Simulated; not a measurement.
# Lu (P6_3/mmc): coupling and resistivity by level of theory, part 3 of 4

Each step names its level of theory.

So far, coupling constant λ: step 4 (resistivity: LDA at its own relaxed cell) 0.644; step 6 (coupling and resistivity: PBEsol at its own relaxed cell) 0.575. Also resistivity at 300 K (μΩ cm): step 4 43.0; step 6 44.5.

## Step 7: Electron–phonon run: the database cell, unrelaxed

The base functional is run at the starting cell, unrelaxed, so that the lattice constant is the database's and not the functional's.

This step: DFT PBE, scalar-relativistic, plane waves, PAW.

Contents of input.yaml:

```yaml
crystal:
  lattice:
    - [3.5031, 0.0, 0.0]
    - [-1.75155, 3.033773592, 0.0]
    - [0.0, 0.0, 5.5509]
  atoms:
    - { symbol: Lu, position: [0.3333333333, 0.6666666667, 0.25] }
    - { symbol: Lu, position: [0.6666666667, 0.3333333333, 0.75] }
kpoints:
  mp_grid: { grid: [9, 9, 4] }
hamiltonian:
  xc: pbe
scf:
  occupations: { method: methfessel_paxton, width: 0.2 }
output:
  eigenvalues: true
phonons:
  method: dfpt
  qmesh: [3, 3, 2]
  temperatures: { t_max: 1000, t_step: 50 }
  qpath:
    path:
      - [[0.0, 0.0, 0.0], [0.5, 0.0, 0.0], [0.33333333, 0.33333333, 0.0], [0.0, 0.0, 0.0], [0.0, 0.0, 0.5], [0.5, 0.0, 0.5], [0.33333333, 0.33333333, 0.5], [0.0, 0.0, 0.5]]
      - [[0.5, 0.0, 0.5], [0.5, 0.0, 0.0]]
      - [[0.33333333, 0.33333333, 0.5], [0.33333333, 0.33333333, 0.0]]
    npoints: 10
  electrical_resistivity:
    mesh: [12, 12, 8]
    temperatures: [20.0, 50.0, 80.0, 100.0, 150.0, 200.0, 273.0, 300.0, 400.0, 500.0, 600.0, 800.0]
  superconductivity: { mesh: [12, 12, 8], eliashberg_equations: false }
```

On the command line:

```bash
> dft run input.yaml --threads 4 --pin off --max-ram 10240MiB --backend cpu --events-out ev --progress --plain --runs-dir out
```

Numbers of over 12 decimals in the logs are rounded to 6 here.

The program printed:

```text
[...]
Crystal: 2 atoms, lattice volume = 58.993 Å³
Basis set: ecut = 420 eV, 1117 PW (Γ), exchange–correlation on 48×48×80 points (8 copies of the dense FFT grid, shifted against one another)
Bands: 31, of which v1, the nominal top of the filled ones, is band 25 counted from 1 (24 counted from 0)
Symmetry: 24 space group operations
k-points: 36 of 324
[...]
SCF iter   1: F=—  HF=-29464.863918 eV  |F-HF|=—  |Δ(HF+E_count)|=         —  Δρ=2.00e-3  dr2=1.60e-3  ethr=1.77e-3  ⟨swp⟩=5.2  Hψ=4678  notcnv=0
[...]
SCF iter  10: F=-29464.857013 eV  HF=-29464.857013 eV  |F-HF|=1.09e-11  |Δ(HF+E_count)|=  3.17e-10  S|Δr|=    0.00e0  Δρ=1.10e-7  dr2=4.08e-12  ethr=1.00e-12  ⟨swp⟩=13.2  Hψ=8701  notcnv=0
SCF 1 converged in 10 iterations: F = -29464.857013 eV  dr2 = 4.08e-12
[...]
SCF iter   1: F=—  HF=-29464.863918 eV  |F-HF|=—  |Δ(HF+E_count)|=         —  Δρ=2.00e-3  dr2=1.60e-3  ethr=1.77e-3  ⟨swp⟩=5.2  Hψ=4678  notcnv=0
[...]
SCF iter  10: F=-29464.857013 eV  HF=-29464.857013 eV  |F-HF|=3.64e-12  |Δ(HF+E_count)|=  3.17e-10  S|Δr|=    0.00e0  Δρ=1.10e-7  dr2=4.08e-12  ethr=1.00e-12  ⟨swp⟩=5.2  Hψ=4785  notcnv=0
SCF 2 converged in 10 iterations: F = -29464.857013 eV  dr2 = 4.08e-12
[...]
SCF converged after 10 iterations
[...]
Free energy (F): -29464.857013 eV
[...]
Internal energy: -29464.860077 eV  (E = F + TS)
E sigma→0 (E₀):  -29464.857779 eV
Entropy (-TS):   0.003064 eV (1.532 meV/atom)
Fermi energy:    13.526180 eV
[...]
--- Band table (eV; the first three rows and the last of 36) ---
  k-point 0: bands = [... 21 lower, 8.6430, 8.6466, 11.1022, 14.0506, 15.7257, 15.7257, 16.0075, 16.4213, ... 2 higher]
  k-point 1: bands = [... 21 lower, 8.6435, 8.6461, 10.5033, 14.0830, 15.5661, 15.5760, 15.5760, 16.0940, ... 2 higher]
  k-point 2: bands = [... 21 lower, 8.6448, 9.1391, 9.1391, 14.6705, 14.6705, 15.6544, 15.6544, 15.6544, ... 2 higher]
  k-point 35: bands = [... 21 lower, 8.6238, 12.9571, 12.9571, 13.0771, 13.0771, 13.8691, 13.8691, 16.8439, ... 2 higher]
[...]
ASR residual: 8.341e-5 → 0.000e0 eV/Å²; symmetrization residual: 1.536e-11 eV/Å²
  ASR residual per site (eV/Å²): 8.34e-5 8.34e-5
  Γ frequencies (cm⁻¹): 0.00 0.00 0.00 71.95 71.95 115.71
--- Phonons (arbitrary-q DFPT): 6 irreducible q on the 3×3×2 mesh ---
[...]
interpolated dispersion: 93 rows × 6 modes
[...]
--- Electrical resistivity: potentials and phonons of a 3×3×2 supercell ---
[...]
at the Fermi level of each mesh (of a tensor a third of its trace):
[...]
12×12×8                     1.7647              3.9635    0.5553    0.6251           8.529
          6×6×4                     1.6742              3.4239    0.5320    0.6309           8.653
  resistivity on the deck's mesh, µΩ·cm:
[...]
20.00     4.1658e-1              no     5.1440e-1     5.1440e-1     2.2094e-1       6.8421e-1         4.5215e-1
     50.00      5.8681e0              no      7.2106e0      7.2106e0      3.1831e0        6.5240e0          5.5321e0
     80.00      1.2264e1              no      1.5096e1      1.5096e1      6.5994e0        1.2930e1          1.1376e1
    100.00      1.6282e1              no      2.0045e1      2.0045e1      8.7543e0        1.7041e1          1.5067e1
    150.00      2.5890e1              no      3.1861e1      3.1861e1      1.3950e1        2.7010e1          2.3921e1
    200.00      3.5257e1              no      4.3349e1      4.3349e1      1.9073e1        3.6824e1          3.2568e1
    273.00      4.8855e1              no      5.9980e1      5.9980e1      2.6604e1        5.1195e1          4.5142e1
    300.00      5.3895e1              no      6.6133e1      6.6133e1      2.9420e1        5.6555e1          4.9806e1
    400.00      7.2665e1              no      8.8989e1      8.8989e1      4.0016e1        7.6649e1          6.7170e1
    500.00      9.1575e1              no      1.1193e2      1.1193e2      5.0868e1        9.7080e1          8.4633e1
    600.00      1.1054e2              no      1.3485e2      1.3485e2      6.1940e1        1.1774e2          1.0208e2
    800.00      1.4837e2              no      1.8024e2      1.8024e2      8.4634e1        1.5946e2          1.3666e2
[...]
vibrations of 18 cells: unjudged by the run; compare a larger repeat
[...]
--- Superconductivity: potentials and phonons of a 3×3×2 supercell ---
[...]
mesh         λ    ħω_log (meV)  μ* declared at (meV)
        12×12×8    0.5553           8.529                9.191
          6×6×4    0.5320           8.653                9.305
  λ by the species' shares of the modes' patterns: Lu 0.5553
[...]
0.08      2.225         2.283             -             -             -             -              -
      0.10      1.767         1.809             -             -             -             -              -
      0.12      1.359         1.389             -             -             -             -              -
      0.13      1.175         1.200             -             -             -             -              -
      0.14      1.006         1.026             -             -             -             -              -
      0.16      0.710         0.723             -             -             -             -              -
      0.20      0.291         0.296             -             -             -             -              -
[...]
vibrations of 18 cells: unjudged by the run; compare a larger repeat
[...]
```

The job ended after 5 min (4 threads of Arm Neoverse V2, shared host; peak memory 4.9 GiB).

This step gave:

```
volume per atom                                   : 29.50 Å³
zero point energy                                 : 0.03006 eV/cell
highest frequency, solved or plainly interpolated : 115.7 cm⁻¹
Debye temperature (second moment)                 : 155 K
resistivity at 300 K                              : 53.9 μΩ cm, mean of the axes
coupling constant λ                               : 0.5553
density of states at the Fermi level              : 1.765 states/eV a spin and cell
log mean phonon energy ħω_log                     : 8.529 meV
transport coupling constant λ_tr                  : 0.6143, 0.6143, 0.6468 (xx, yy, zz)
Drude plasma energy                               : 3.274, 3.274, 5.068 eV (xx, yy, zz)
resistivity times mean free path                  : 14.94, 14.94, 6.174 × 10⁻¹⁶ Ω m² (xx, yy, zz)
second-moment phonon energy ħω₂                   : 9.191 meV
coupling λ by branch                              : 0.148, 0.115, 0.085, 0.0831, 0.0738, 0.05 (branches by rank of frequency)
```

The Eliashberg function α²F has structure finer than the step of the table below, so its rows give means over 1 meV, whole bins alone (the curve runs from 0.056 to 14.2 meV). Peaks (meV: height): α²F 7.0: 0.640, 10.7: 0.364, 12.3: 0.596; α²F tr 7.0: 0.812, 10.7: 0.416, 12.3: 0.800.

The Eliashberg function α²F by phonon energy; means over each step:

| phonon energy (meV) | α²F | α²F tr |
| --- | --- | --- |
| 1 | 1.1e-4 | 2.8e-5 |
| 2 | 0.00180 | 5.2e-4 |
| 3 | 0.00719 | 0.00287 |
| 4 | 0.0174 | 0.00951 |
| 5 | 0.0382 | 0.0265 |
| 6 | 0.0998 | 0.0931 |
| 7 | 0.436 | 0.535 |
| 8 | 0.348 | 0.395 |
| 9 | 0.283 | 0.294 |
| 10 | 0.310 | 0.364 |
| 11 | 0.303 | 0.352 |
| 12 | 0.368 | 0.462 |
| 13 | 0.238 | 0.287 |

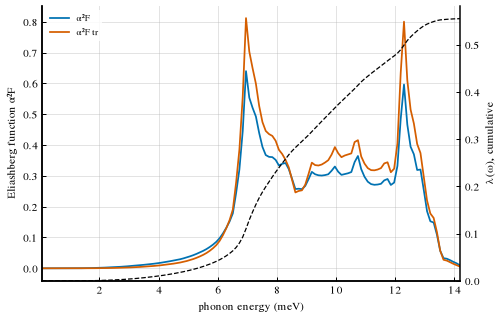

Eliashberg function α²F, plotted against phonon energy. The dashed line is the running λ.

By its own test the run is not converged in the mesh. λ = 0.555 and 53.9 μΩ cm at 300 K. This session holds no earlier run at the same level of theory and cell to set it against. The run's own test puts 38 % between its two finest meshes on the component of the resistivity at 300 K that moves most, so it is not converged.

## Step 8: Tight relaxation (PBE, PseudoDojo norm-conserving pseudopotentials)

The cell is relaxed at this level, with tight thresholds.

Total energies from different potential files don't compare. The cutoff isn't typed and follows the default for these files.

This step: DFT PBE, scalar-relativistic, plane waves, PseudoDojo norm-conserving pseudopotentials.

Contents of input.yaml:

```yaml
crystal:
  lattice:
    - [3.5047618326, 0.0, 0.0]
    - [-1.7523809163, 3.0352127812, 0.0]
    - [0.0, 0.0, 5.4630268267]
  atoms:
    - { symbol: Lu, position: [0.3333333333, 0.6666666667, 0.25] }
    - { symbol: Lu, position: [0.6666666667, 0.3333333333, 0.75] }
kpoints:
  mp_grid: { grid: [9, 9, 6] }
hamiltonian:
  xc: pbe
  pseudopotentials: { kind: nc, accuracy: standard }
scf:
  occupations: { method: methfessel_paxton, width: 0.2 }
output:
  forces: true
  stress: true
  eigenvalues: true
relax:
  adjacent_minimum: "off"
  f_tol: 0.001
  max_steps: 60
  cell: { stress_tol: 0.01 }
```

The program printed:

```text
[the first part of the log is left out]
  E_kinetic    = 8366.362566
  E_local      = -12965.173778  (includes V_loc(G=0)·N_el)
  E_nonlocal   = -2943.724833
  E_hartree    = 4602.319317
  E_xc         = -2019.520050
  E_vxc        = -1617.426901  (∫ρ·V_xc dr)
  E_ewald      = -8454.798618
  E_smearing   = -0.000627  (= −TS)
  E_closure    = -0.000000  (closes the sum)
  Σ components = -13414.536022   (vs F -13414.536022, Δ=0.00e0)
[...]
--- Stress (GPa, compression-positive) ---
        0.005336      -0.000000       0.000000
       -0.000000       0.005336      -0.000000
        0.000000      -0.000000       0.004896
  P = ⅓ Tr σ = 0.0052 GPa (0.052 kbar)
--- Band table (eV; the first three rows and the last of 48) ---
[...]
--- Relaxed structure (2 steps of the walk, 2 accepted, 1 SCFs on fresh bases) ---
[...]
cell:  # Å, volume = 58.0609 Å³
    - [3.503500, 0, 0]
    - [-1.751750, 3.034120, 0]
    - [0, 0, 5.461964]
  atoms:
    - { symbol: Lu, position: [0.333333, 0.666667, 0.250000] }
    - { symbol: Lu, position: [0.666667, 0.333333, 0.750000] }
```

Elapsed: 12 s, on 4 threads; peak memory 0.74 GiB; 48 s of CPU time.

Little changed from the start: no atom moved by 0.005 Å and no cell edge by 0.1 %.

Numbers from this step:

```yaml
pressure: 0.005189 GPa
volume_per_atom: 29.03 Å³
```

The largest force is now zero by symmetry and the largest stress component 0.0053 GPa, small enough for phonons.

## Step 9: Resistivity: PseudoDojo files

Another set of potentials is tried, at its own relaxed cell, which can differ from that of the runs before.

Contents of input.yaml:

```yaml
crystal:
  lattice:
    - [3.5035001918, 0.0, 0.0]
    - [-1.7517500959, 3.0341201683, 0.0]
    - [0.0, 0.0, 5.4619642766]
  atoms:
    - { symbol: Lu, position: [0.3333333333, 0.6666666667, 0.25] }
    - { symbol: Lu, position: [0.6666666667, 0.3333333333, 0.75] }
kpoints:
  mp_grid: { grid: [9, 9, 4] }
hamiltonian:
  xc: pbe
  pseudopotentials: { kind: nc, accuracy: standard }
scf:
  occupations: { method: methfessel_paxton, width: 0.2 }
output:
  eigenvalues: true
phonons:
  method: dfpt
  qmesh: [3, 3, 2]
  temperatures: { t_max: 1000, t_step: 50 }
  qpath:
    path:
      - [[0.0, 0.0, 0.0], [0.5, 0.0, 0.0], [0.33333333, 0.33333333, 0.0], [0.0, 0.0, 0.0], [0.0, 0.0, 0.5], [0.5, 0.0, 0.5], [0.33333333, 0.33333333, 0.5], [0.0, 0.0, 0.5]]
      - [[0.5, 0.0, 0.5], [0.5, 0.0, 0.0]]
      - [[0.33333333, 0.33333333, 0.5], [0.33333333, 0.33333333, 0.0]]
    npoints: 10
  electrical_resistivity:
    mesh: [12, 12, 8]
    temperatures: [20.0, 50.0, 80.0, 100.0, 150.0, 200.0, 273.0, 300.0, 400.0, 500.0, 600.0, 800.0]
  superconductivity: { mesh: [12, 12, 8], eliashberg_equations: false }
```

The program printed:

```text
[...]
Crystal: 2 atoms, lattice volume = 58.061 Å³
Basis set: ecut = 1360.569312 eV, 6669 PW (Γ), exchange–correlation on 90×90×144 points (8 copies of the dense FFT grid, shifted against one another)
Bands: 30, of which v1, the nominal top of the filled ones, is band 25 counted from 1 (24 counted from 0)
Symmetry: 24 space group operations
k-points: 36 of 324
[...]
SCF iter   1: F=—  HF=-13414.663413 eV  |F-HF|=—  |Δ(HF+E_count)|=         —  Δρ=2.47e-2  dr2=4.20e-1  ethr=3.10e-3  ⟨swp⟩=4.8  Hψ=3559  notcnv=0
[...]
SCF iter  10: F=-13414.546528 eV  HF=-13414.546528 eV  |F-HF|=7.28e-12  |Δ(HF+E_count)|=  7.28e-12  S|Δr|=    0.00e0  Δρ=6.09e-8  dr2=8.47e-13  ethr=1.00e-12  ⟨swp⟩=8.6  Hψ=6522  notcnv=0
SCF 1 converged in 10 iterations: F = -13414.546528 eV  dr2 = 8.47e-13
[...]
SCF iter   1: F=—  HF=-13414.663413 eV  |F-HF|=—  |Δ(HF+E_count)|=         —  Δρ=2.47e-2  dr2=4.20e-1  ethr=3.10e-3  ⟨swp⟩=4.8  Hψ=3559  notcnv=0
[...]
SCF iter  10: F=-13414.546528 eV  HF=-13414.546528 eV  |F-HF|=3.64e-12  |Δ(HF+E_count)|=  7.28e-12  S|Δr|=    0.00e0  Δρ=6.08e-8  dr2=8.52e-13  ethr=1.00e-12  ⟨swp⟩=3.1  Hψ=2813  notcnv=0
SCF 2 converged in 10 iterations: F = -13414.546528 eV  dr2 = 8.52e-13
[...]
SCF converged after 10 iterations
[...]
Free energy (F): -13414.546528 eV
[...]
Internal energy: -13414.551709 eV  (E = F + TS)
E sigma→0 (E₀):  -13414.547823 eV
Entropy (-TS):   0.005181 eV (2.590 meV/atom)
Fermi energy:    14.729982 eV
[...]
--- Band table (eV; the first three rows and the last of 36) ---
  k-point 0: bands = [... 21 lower, 9.9830, 9.9873, 12.3302, 15.4045, 16.9102, 16.9102, 17.3612, 17.6554, ... 1 higher]
  k-point 1: bands = [... 21 lower, 9.9836, 9.9867, 11.7493, 15.3787, 16.7327, 16.7327, 16.8960, 17.2909, ... 1 higher]
  k-point 2: bands = [... 21 lower, 9.9851, 10.3598, 10.3598, 15.9557, 15.9557, 16.8120, 16.8120, 16.8120, ... 1 higher]
  k-point 35: bands = [... 21 lower, 9.9642, 14.1339, 14.1339, 14.2572, 14.2572, 15.0858, 15.0858, 18.1251, ... 1 higher]
[...]
ASR residual: 1.145e-4 → 0.000e0 eV/Å²; symmetrization residual: 3.290e-14 eV/Å²
  ASR residual per site (eV/Å²): 1.15e-4 1.15e-4
  Γ frequencies (cm⁻¹): 0.00 0.00 0.00 75.41 75.41 122.81
--- Phonons (arbitrary-q DFPT): 6 irreducible q on the 3×3×2 mesh ---
[...]
interpolated dispersion: 93 rows × 6 modes
[...]
--- Electrical resistivity: potentials and phonons of a 3×3×2 supercell ---
[...]
at the Fermi level of each mesh (of a tensor a third of its trace):
[...]
12×12×8                     1.6663              4.0786    0.5330    0.6012           8.846
          6×6×4                     1.5436              3.4423    0.4949    0.5900           8.953
  resistivity on the deck's mesh, µΩ·cm:
[...]
20.00     3.4183e-1              no     4.2070e-1     4.2070e-1     1.8410e-1       5.6686e-1         3.7134e-1
     50.00      5.1619e0              no      6.3384e0      6.3384e0      2.8088e0        5.7595e0          4.8691e0
     80.00      1.0963e1              no      1.3491e1      1.3491e1      5.9060e0        1.1555e1          1.0170e1
    100.00      1.4604e1              no      1.7976e1      1.7976e1      7.8603e0        1.5268e1          1.3517e1
    150.00      2.3271e1              no      2.8627e1      2.8627e1      1.2559e1        2.4231e1          2.1503e1
    200.00      3.1674e1              no      3.8922e1      3.8922e1      1.7178e1        3.3000e1          2.9262e1
    273.00      4.3857e1              no      5.3807e1      5.3807e1      2.3957e1        4.5813e1          4.0527e1
    300.00      4.8380e1              no      5.9324e1      5.9324e1      2.6492e1        5.0599e1          4.4711e1
    400.00      6.5294e1              no      7.9915e1      7.9915e1      3.6053e1        6.8630e1          6.0362e1
    500.00      8.2444e1              no      1.0072e2      1.0072e2      4.5883e1        8.7099e1          7.6205e1
    600.00      9.9746e1              no      1.2164e2      1.2164e2      5.5958e1        1.0589e2          9.2153e1
    800.00      1.3447e2              no      1.6334e2      1.6334e2      7.6722e1        1.4404e2          1.2399e2
[...]
vibrations of 18 cells: unjudged by the run; compare a larger repeat
[...]
--- Superconductivity: potentials and phonons of a 3×3×2 supercell ---
[...]
mesh         λ    ħω_log (meV)  μ* declared at (meV)
        12×12×8    0.5330           8.846                9.514
          6×6×4    0.4949           8.953                9.607
  λ by the species' shares of the modes' patterns: Lu 0.5330
[...]
0.08      2.037         2.087             -             -             -             -              -
      0.10      1.588         1.624             -             -             -             -              -
      0.12      1.195         1.220             -             -             -             -              -
      0.13      1.021         1.041             -             -             -             -              -
      0.14      0.861         0.878             -             -             -             -              -
      0.16      0.588         0.598             -             -             -             -              -
      0.20      0.218         0.221             -             -             -             -              -
[...]
vibrations of 18 cells: unjudged by the run; compare a larger repeat
[...]
```

The job ended after 21 min (4 threads; peak memory 5 GiB; 84 min of CPU time).

Numbers from this step:

```
zero point energy                                 : 0.03086 eV/cell
highest frequency, solved or plainly interpolated : 122.8 cm⁻¹
Debye temperature (second moment)                 : 159 K
resistivity at 300 K                              : 48.38 μΩ cm, mean of the axes
coupling constant λ                               : 0.533
density of states at the Fermi level              : 1.666 states/eV a spin and cell
log mean phonon energy ħω_log                     : 8.846 meV
transport coupling constant λ_tr                  : 0.599, 0.599, 0.6056 (xx, yy, zz)
Drude plasma energy                               : 3.405, 3.405, 5.169 eV (xx, yy, zz)
resistivity times mean free path                  : 14.73, 14.73, 6.142 × 10⁻¹⁶ Ω m² (xx, yy, zz)
second-moment phonon energy ħω₂                   : 9.514 meV
coupling λ by branch                              : 0.135, 0.109, 0.0809, 0.0809, 0.0757, 0.0517 (branches by rank of frequency)
```

Phonon-limited, linearised Boltzmann equation on a 12x12x8 mesh. Resistivity against temperature; values in μΩ cm:

| temperature (K) | along x | along z |
| --- | --- | --- |
| 20 | 0.421 | 0.184 |
| 50 | 6.34 | 2.81 |
| 80 | 13.5 | 5.91 |
| 100 | 18.0 | 7.86 |
| 150 | 28.6 | 12.6 |
| 200 | 38.9 | 17.2 |
| 273 | 53.8 | 24.0 |
| 300 | 59.3 | 26.5 |
| 400 | 79.9 | 36.0 |
| 500 | 101 | 45.9 |
| 600 | 122 | 56.0 |
| 800 | 163 | 76.7 |

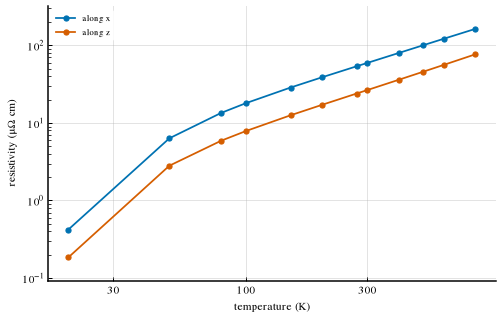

Resistivity against temperature.

Some states were left unconverged by the eigensolver. By its own test the run is not converged in the mesh. λ = 0.533 and 48.4 μΩ cm at 300 K. This session holds no earlier run at the same level of theory and cell to set it against. The run's own test puts 38 % between its two finest meshes on the component of the resistivity at 300 K that moves most, so it is not converged.

(Part 3 of 4 ends here.)

[Logs are printed without paths, hosts, clocks, repeated set-up lines and the standing remarks that a program may print on its own settings, such as how far it seeks lower states.]

[Hosts, paths, dates, database ids (printed as entryN), source tags and the programs' standing remarks are cut or masked in the printed files.]
